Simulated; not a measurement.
# Field-gradient calculation, with input and output: VPO5

System: VPO5 (P4/n, 14 atoms in the cell).
Method: DFT, r2SCAN, plane-wave PAW, default files, scalar-relativistic, frozen cores, no spin polarisation.

The structure derives from a Materials Project entry. It belongs to a series of runs on one base structure; here: functional r2SCAN. Figures and captions count atoms from 1; the log counts them from 0 in places.

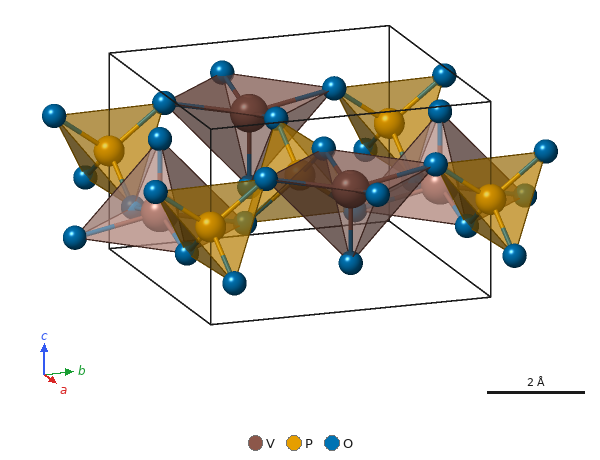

Figure 1. The structure as given in the input (polyhedral view of the cell of the calculation, seen slightly off an axis; polyhedra are completed across the faces of the cell).

### Input
```yaml
crystal:
  lattice:
    - [6.18453933, 0.0, 0.0]
    - [0.0, 6.18453933, 0.0]
    - [0.0, 0.0, 4.21732884]
  atoms:
    - { symbol: V, position: [0.5, 0.0, 0.37743037] }
    - { symbol: V, position: [0.0, 0.5, 0.62256963] }
    - { symbol: P, position: [0.5, 0.5, 0.5] }
    - { symbol: P, position: [0.0, 0.0, 0.5] }
    - { symbol: O, position: [0.0, 0.5, 0.24532372] }
    - { symbol: O, position: [0.70092119, 0.51214558, 0.71199577] }
    - { symbol: O, position: [0.5, 0.0, 0.75467628] }
    - { symbol: O, position: [0.01214558, 0.79907881, 0.71199577] }
    - { symbol: O, position: [0.79907881, 0.98785442, 0.28800423] }
    - { symbol: O, position: [0.51214558, 0.29907881, 0.28800423] }
    - { symbol: O, position: [0.48785442, 0.70092119, 0.28800423] }
    - { symbol: O, position: [0.98785442, 0.20092119, 0.71199577] }
    - { symbol: O, position: [0.29907881, 0.48785442, 0.71199577] }
    - { symbol: O, position: [0.20092119, 0.01214558, 0.28800423] }
kpoints:
  mp_grid: { grid: [4, 4, 5] }
scf:
  occupations: { method: fermi_dirac, width: 0.02 }
hamiltonian:
  xc: r2scan
  pseudopotentials: { kind: paw, frozen_core: stored }
output:
  forces: true
  stress: true
  populations: true
  efg: { quadrupole_moments_barn: { V: -0.052, O: -0.02558 } }
```

Machine: 1 thread of Intel Xeon @ 2.50GHz (Skylake/Cascade Lake), 12 GiB of memory available, shared host.

Launch command:
```bash
dft run input.yaml --threads 1 --pin off --max-ram 3072MiB --backend cpu --events-out ev --progress --plain --runs-dir out
```

### What the program printed
```
Engine: dft, x86_64-unknown-linux-gnu
Pseudopotentials: kind: paw
Pseudopotential: V, paw, valence charge 13, recommended cutoff 500 eV (meta_gga), V.paw
Pseudopotential: P, paw, valence charge 5, recommended cutoff 500 eV (meta_gga), P.paw
Pseudopotential: O, paw, valence charge 6, recommended cutoff 500 eV (meta_gga), O.paw
Functional definition: r2SCAN
  parameter k0 = 0.174
  parameter k1 = 0.065
  parameter a1 = 4.9479
  exchange = r2scan_x(k0 = k0, k1 = k1, a1 = a1)
  correlation = r2scan_c
Crystal: 14 atoms, lattice volume = 161.307 Å³
Basis set: ecut = 500 eV, 4087 PW (Γ), exchange–correlation on 192×192×128 points (64 copies of the dense FFT grid, shifted against one another)
Bands: 62, of which v1, the nominal top of the filled ones, is band 48 counted from 1 (47 counted from 0)
Symmetry: 8 space group operations
Space group: P4/n (ITA 85), of the structure as read, at distance tolerance 5.4e-5 Å
k-points: 18 of 80
Non-local potential: V, projectors of the file, l = 0: 3, l = 1: 2, l = 2: 3, l = 3: 1
Non-local potential: P, projectors of the file, l = 0: 2, l = 1: 2, l = 2: 2
Non-local potential: O, projectors of the file, l = 0: 2, l = 1: 2, l = 2: 1
PAW form: soft (Blöchl's): semilocal exchange-correlation on the pseudo side does not see the compensation charge
PAW frozen core: V, as the file was generated: the input asks for it (`frozen_core: stored`)
PAW frozen core: P, as the file was generated: the input asks for it (`frozen_core: stored`)
PAW frozen core: O, as the file was generated: the input asks for it (`frozen_core: stored`)
PAW one-centre angular grid: V, 590 points (default); XC on 160 Gauss nodes
PAW one-centre angular grid: P, 302 points (default); XC on 160 Gauss nodes
PAW one-centre angular grid: O, 302 points (default); XC on 160 Gauss nodes
Initial density: superposition of atomic densities (neutral atoms: chi_scale 0, normalization atom), corrected by the library's trained network
Initial wavefunctions: pseudopotential atomic-orbital guess
Functional: x = r2scan, c = r2scan; τ floored in thin density (d = 2e-4 eV/Å³)
SCF iter   1: F=—  HF=-13045.995357 eV  |F-HF|=—  |Δ(HF+E_count)|=         —  Δρ=2.80e-2  dr2=1.61e0  dr2_τ=1.35e0  ethr=1.77e-3  ⟨swp⟩=6.7  Hψ=5126  notcnv=0  defer=27
preconditioner: auto → Resta (q_TF=auto, 2.502 Å⁻¹)  ε∞=4.8  [insulator: Δε(μ)=2.317 eV  Ē_g=13.419 eV  σ=0.020 eV  W_gap=1.00  n_scr=38 (ndim 8)  ℏωp=26.2 eV  f_vac=0.089  D(μ)=0.00/eV (n_scr^D=0)  ε∞_Penn≈4.8]
SCF iter   2: F=—  HF=-13046.289993 eV  |F-HF|=—  |Δ(HF+E_count)|=   2.95e-1  Δρ=3.57e-2  dr2=2.16e0  dr2_τ=1.84e-1  ethr=1.68e-3  ⟨swp⟩=3.0  Hψ=2327  notcnv=0  defer=136
SCF iter   3: F=—  HF=-13046.061127 eV  |F-HF|=—  |Δ(HF+E_count)|=   2.29e-1  Δρ=5.49e-3  dr2=2.57e-2  dr2_τ=3.41e-3  ethr=1.68e-3  ⟨swp⟩=2.0  Hψ=1529  notcnv=0  defer=136
SCF iter   4: F=—  HF=-13046.060134 eV  |F-HF|=—  |Δ(HF+E_count)|=   9.93e-4  Δρ=3.77e-3  dr2=1.82e-2  dr2_τ=1.67e-3  ethr=2.68e-5  ⟨swp⟩=3.0  Hψ=1738  notcnv=0  defer=136
SCF iter   5: F=—  HF=-13046.059060 eV  |F-HF|=—  |Δ(HF+E_count)|=   1.07e-3  Δρ=9.07e-4  dr2=1.77e-3  dr2_τ=5.80e-5  ethr=1.90e-5  ⟨swp⟩=2.1  Hψ=1588  notcnv=0  defer=136
SCF iter   6: F=—  HF=-13046.058937 eV  |F-HF|=—  |Δ(HF+E_count)|=   1.22e-4  Δρ=3.92e-4  dr2=2.69e-4  dr2_τ=1.81e-5  ethr=1.84e-6  ⟨swp⟩=2.0  Hψ=1652  notcnv=0  defer=136
SCF iter   7: F=—  HF=-13046.058910 eV  |F-HF|=—  |Δ(HF+E_count)|=   2.71e-5  Δρ=1.38e-4  dr2=3.28e-5  dr2_τ=6.78e-7  ethr=2.80e-7  ⟨swp⟩=2.2  Hψ=1340  notcnv=0  defer=136
SCF iter   8: F=—  HF=-13046.058914 eV  |F-HF|=—  |Δ(HF+E_count)|=   3.96e-6  Δρ=2.00e-5  dr2=6.90e-7  dr2_τ=2.78e-8  ethr=3.42e-8  ⟨swp⟩=1.8  Hψ=1258  notcnv=0  defer=136
SCF iter   9: F=—  HF=-13046.058914 eV  |F-HF|=—  |Δ(HF+E_count)|=   1.79e-7  Δρ=8.31e-6  dr2=1.44e-7  dr2_τ=3.72e-9  ethr=1.04e-10  ⟨swp⟩=15.2  Hψ=6080  notcnv=0
SCF iter  10: F=-13046.058914 eV  HF=-13046.058914 eV  |F-HF|=1.24e-8  |Δ(HF+E_count)|=  3.89e-10  Δρ=2.86e-6  dr2=1.41e-8  dr2_τ=7.11e-10  ethr=1.04e-10  ⟨swp⟩=4.0  Hψ=3138  notcnv=0
SCF 1 converged in 10 iterations: F = -13046.058914 eV  dr2 = 1.41e-8
  greatest PAW one-centre occupation: 1.000 electrons in one spin orbital (limit 2), on the V atom at site 1 (counted from 0), in its partial waves of l = 0
```

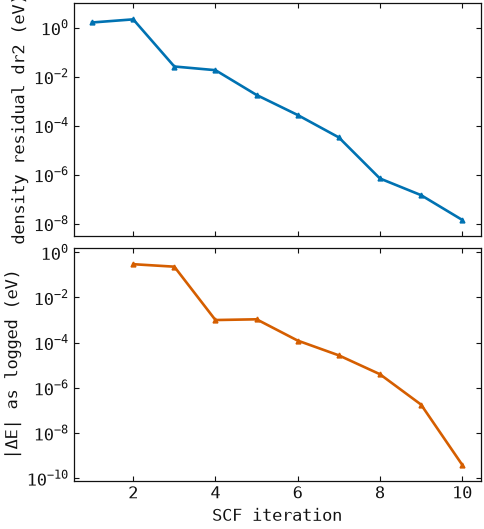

Figure 2. Convergence of the self-consistent field: density residual dr2 and size of the energy change against the SCF iteration. The residual falls almost steadily, with no more than small rises.

```
SCF converged after 10 iterations
Free energy (F): -13046.058914 eV
Harris-Foulkes:  -13046.058914 eV  (|F-HF|=1.24e-8)
Internal energy: -13046.058914 eV  (E = F + TS)
E sigma→0 (E₀):  -13046.058914 eV
Fermi energy:    5.477000 eV
--- Per-component energies (eV) ---
  E_band       = -926.836319
  E_kinetic    = 2600.658094
  E_local      = -7513.269265  (includes V_loc(G=0)·N_el)
  E_nonlocal   = 427.579348
  E_hartree    = 2901.310558
  E_xc         = -1106.903222
  E_vxc        = -1564.167016  (∫ρ·V_xc dr)
  E_paw        = -4987.153880  (= ΣΔE_a)
  E_vpaw       = -782.517564  (= ΣTr[D̂ρ^β])
  E_aug_tail   = 0.010851  (compensation charges beyond the density's cutoff)
  E_vtau       = 102.252340  (kinetic-family band-sum trace: ∫τ·v_τ [+ j·A + Jᵃ·Aᵃ] dr)
  E_ewald      = -5368.291398
  E_smearing   = -0.000000  (= −TS)
  E_closure    = 0.000000  (closes the sum)
  Σ components = -13046.058914   (vs F -13046.058914, Δ=0.00e0)
--- Forces (eV/Å), atoms counted from 1 ---
  atom   1  V     -0.00000000     0.00000000     1.05739297
  atom   2  V     -0.00000000     0.00000000    -1.05739297
  atom   3  P      0.00000000     0.00000000     0.00000000
  atom   4  P      0.00000000     0.00000000     0.00000000
  atom   5  O      0.00000000     0.00000000     1.10954197
  atom   6  O      0.21734910    -0.00039174     0.07663967
  atom   7  O      0.00000000     0.00000000    -1.10954197
  atom   8  O     -0.00039174    -0.21734910     0.07663967
  atom   9  O     -0.21734910     0.00039174    -0.07663967
  atom  10  O     -0.00039174    -0.21734910    -0.07663967
  atom  11  O      0.00039174     0.21734910    -0.07663967
  atom  12  O      0.00039174     0.21734910     0.07663967
  atom  13  O     -0.21734910     0.00039174     0.07663967
  atom  14  O      0.21734910    -0.00039174    -0.07663967
  max |Σ_I F_I| component: 2.79e-17 eV/Å
--- Stress (GPa, compression-positive) ---
        0.051196       0.000007       0.000000
       -0.000007       0.051196       0.000000
        0.000000       0.000000      -2.455039
  P = ⅓ Tr σ = -0.7842 GPa (-7.842 kbar)
--- PAW observables at the nuclei: V_zz in 10²¹ V/m², potentials from the cell's mean, atoms counted from 1 ---
  atom   1  V  V_zz =    +3.003791   η = 0.0000   by run symmetry: allowed   C_q = -3.7768 MHz
            electrostatic potential = -2683.921846 V   contact ρ = none
  atom   2  V  V_zz =    +3.003791   η = 0.0000   by run symmetry: allowed   C_q = -3.7768 MHz
            electrostatic potential = -2683.921846 V   contact ρ = none
  atom   3  P  V_zz =    +1.722931   η = 0.0000   by run symmetry: allowed
            electrostatic potential = -1488.413438 V   contact ρ = none
  atom   4  P  V_zz =    +1.722931   η = 0.0000   by run symmetry: allowed
            electrostatic potential = -1488.413438 V   contact ρ = none
  atom   5  O  V_zz =    -1.229554   η = 0.0000   by run symmetry: allowed   C_q = +0.7605 MHz
            electrostatic potential = -619.679653 V   contact ρ = none
  atom   6  O  V_zz =    +9.921932   η = 0.1990   by run symmetry: allowed   C_q = -6.1369 MHz
            electrostatic potential = -620.608446 V   contact ρ = none
  atom   7  O  V_zz =    -1.229554   η = 0.0000   by run symmetry: allowed   C_q = +0.7605 MHz
            electrostatic potential = -619.679653 V   contact ρ = none
  atom   8  O  V_zz =    +9.921932   η = 0.1990   by run symmetry: allowed   C_q = -6.1369 MHz
            electrostatic potential = -620.608446 V   contact ρ = none
  atom   9  O  V_zz =    +9.921932   η = 0.1990   by run symmetry: allowed   C_q = -6.1369 MHz
            electrostatic potential = -620.608446 V   contact ρ = none
  atom  10  O  V_zz =    +9.921932   η = 0.1990   by run symmetry: allowed   C_q = -6.1369 MHz
            electrostatic potential = -620.608446 V   contact ρ = none
  atom  11  O  V_zz =    +9.921932   η = 0.1990   by run symmetry: allowed   C_q = -6.1369 MHz
            electrostatic potential = -620.608446 V   contact ρ = none
  atom  12  O  V_zz =    +9.921932   η = 0.1990   by run symmetry: allowed   C_q = -6.1369 MHz
            electrostatic potential = -620.608446 V   contact ρ = none
  atom  13  O  V_zz =    +9.921932   η = 0.1990   by run symmetry: allowed   C_q = -6.1369 MHz
            electrostatic potential = -620.608446 V   contact ρ = none
  atom  14  O  V_zz =    +9.921932   η = 0.1990   by run symmetry: allowed   C_q = -6.1369 MHz
            electrostatic potential = -620.608446 V   contact ρ = none
--- Band table (eV; the first three rows and the last of 18) ---
  k-point 0: bands = ["-63.0721", "-63.0721", "-35.9953", "-35.9951", "-35.6926", "-35.6926", "-35.6914", "-35.6914", "-17.4393", "-17.1596", "-14.8246", "-14.6367", "-14.6367", "-14.5501", "-14.5501", "-14.5110", "-13.5228", "-13.5159", "-4.4441", "-3.8300", "-2.4720", "-2.1589", "-1.2107", "-1.2107", "-0.8406", "-0.8406", "-0.0507", "0.3396", "0.6781", "0.8737", "0.8737", "1.4557", "1.4612", "1.4755", "1.4755", "1.9868", "2.1164", "2.1164", "2.2278", "2.6105", "2.6105", "2.6491", "2.8984", "3.3230", "3.3230", "3.4419", "3.4419", "4.6164", "6.5741", "6.8965", "7.3326", "7.3326", "7.4647", "7.4647", "8.3168", "8.4717", "8.5426", "8.6644", "12.2079", "14.7020", "15.3073", "15.3073"]
  k-point 1: bands = ["-63.0721", "-63.0720", "-35.9979", "-35.9977", "-35.6924", "-35.6924", "-35.6913", "-35.6913", "-17.3967", "-17.1235", "-14.8759", "-14.6282", "-14.6282", "-14.5654", "-14.5486", "-14.5486", "-13.4673", "-13.4470", "-4.4343", "-3.8369", "-2.4959", "-2.2001", "-1.3926", "-1.3926", "-0.9850", "-0.9850", "0.0192", "0.3406", "0.6787", "0.9077", "0.9484", "0.9484", "1.1700", "1.5088", "1.5088", "1.9074", "2.0507", "2.0507", "2.3356", "2.5243", "2.5243", "2.6911", "2.6940", "3.5149", "3.5149", "3.6770", "3.6770", "4.5532", "6.5853", "6.8553", "7.4335", "7.4335", "7.5450", "7.5450", "8.2932", "8.5514", "9.2002", "9.2576", "12.7749", "14.8477", "15.3819", "15.3819"]
  k-point 2: bands = ["-63.0720", "-63.0720", "-36.0021", "-36.0019", "-35.6922", "-35.6922", "-35.6911", "-35.6911", "-17.3235", "-17.0619", "-14.9662", "-14.6563", "-14.6136", "-14.6136", "-14.5468", "-14.5468", "-13.3593", "-13.3440", "-4.4159", "-3.8469", "-2.5214", "-2.2581", "-1.6424", "-1.6424", "-1.2003", "-1.2003", "-0.1979", "-0.0527", "0.1478", "1.0538", "1.0538", "1.4093", "1.4179", "1.5377", "1.5377", "1.7727", "1.9572", "1.9572", "1.9852", "2.2024", "2.4059", "2.4059", "2.7722", "3.8232", "3.8232", "4.0111", "4.0111", "4.4445", "6.6123", "6.7810", "7.6011", "7.6011", "7.6769", "7.6769", "8.2775", "8.6545", "10.0839", "10.2731", "14.0204", "15.0023", "15.5300", "15.5300"]
  k-point 17: bands = ["-63.0720", "-63.0720", "-36.0020", "-36.0020", "-35.6928", "-35.6928", "-35.6908", "-35.6908", "-17.0433", "-17.0428", "-15.0147", "-15.0147", "-14.6402", "-14.6402", "-14.5993", "-14.5982", "-13.3506", "-13.3506", "-3.5859", "-3.5785", "-1.7524", "-1.7524", "-1.4078", "-1.4062", "-1.0863", "-1.0863", "-0.0800", "-0.0800", "0.2325", "0.2425", "0.4222", "0.4222", "0.7938", "0.8043", "1.0917", "1.0917", "1.9977", "2.0226", "2.5159", "2.5273", "2.6851", "2.6851", "3.0458", "3.0466", "3.6726", "3.6782", "3.9497", "3.9497", "6.5157", "6.5157", "7.4016", "7.4031", "7.5766", "7.5790", "9.7553", "9.7553", "10.5979", "10.5979", "15.1903", "15.1903", "15.4776", "15.5123"]
--- Löwdin populations: 14 sites ---
  site symbol       q [e]
     0      V     11.4707
     1      V     11.4707
     2      P      2.7209
     3      P      2.7209
     4      O      6.3674
     5      O      6.7379
     6      O      6.3674
     7      O      6.7379
     8      O      6.7379
     9      O      6.7379
    10      O      6.7379
    11      O      6.7379
    12      O      6.7379
    13      O      6.7379
  spilling = 0.010195 (of n_electrons = 96.000000)
```

### File populations.tsv
```
# site	symbol	l	j	q
# orbitals = lowdin
# n_electrons = 96.000000
# spilling = 0.010195
0	V	0_3S	-	1.989450
0	V	0_4S	-	0.360024
0	V	1_3P	-	5.972897
0	V	2_3D	-	3.148337
1	V	0_3S	-	1.989450
1	V	0_4S	-	0.360024
1	V	1_3P	-	5.972897
1	V	2_3D	-	3.148337
2	P	0_3S	-	0.746181
2	P	1_3P	-	1.974746
3	P	0_3S	-	0.746181
3	P	1_3P	-	1.974746
4	O	0_2S	-	1.846671
4	O	1_2P	-	4.520750
5	O	0_2S	-	1.711998
5	O	1_2P	-	5.025900
6	O	0_2S	-	1.846671
6	O	1_2P	-	4.520750
7	O	0_2S	-	1.711998
7	O	1_2P	-	5.025900
8	O	0_2S	-	1.711998
8	O	1_2P	-	5.025900
9	O	0_2S	-	1.711998
9	O	1_2P	-	5.025900
10	O	0_2S	-	1.711998
10	O	1_2P	-	5.025900
11	O	0_2S	-	1.711998
11	O	1_2P	-	5.025900
12	O	0_2S	-	1.711998
12	O	1_2P	-	5.025900
13	O	0_2S	-	1.711998
13	O	1_2P	-	5.025900
```

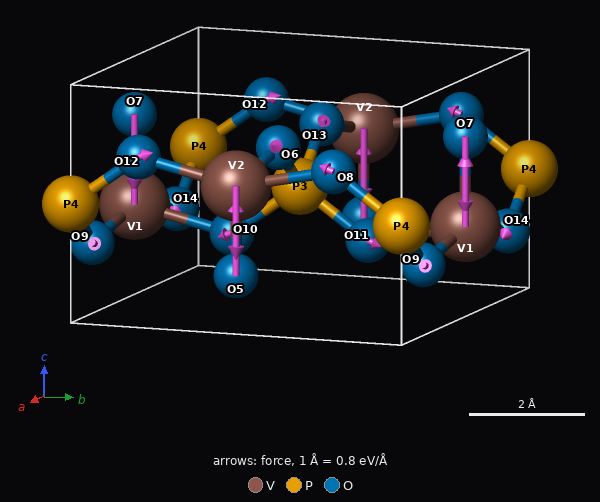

Figure 3. Forces on the atoms as pink arrows (ball-and-stick view of the cell of the calculation, seen slightly off an axis; atoms are numbered from 1 in the order of the input). The largest act on O5, O7 (1.11 eV/Å); V1, V2 (1.06 eV/Å). The geometry is not a stationary point of this energy.

### Results in brief

| quantity | value |
| --- | --- |
| outcome | converged |
| space group (tolerance 0.01 Å) | P4/n (85) |
| electrons treated | 96 |
| free energy | −13046.0589 eV |
| Fermi energy | 5.477 eV |
| gap on the k-point mesh | 1.74 eV |
| pressure | −0.78 GPa |
| field gradient V_zz (10²¹ V/m²) | V 3.00, V 3.00, P 1.72, P 1.72, O −1.23, O 9.92, O −1.23, O 9.92 (the first 8 of 14 sites) |
| largest force (length of the vector), held atoms and coordinates included | 1.110 eV/Å |
| wall time | 48 s |
| peak memory | 0.87 GiB |
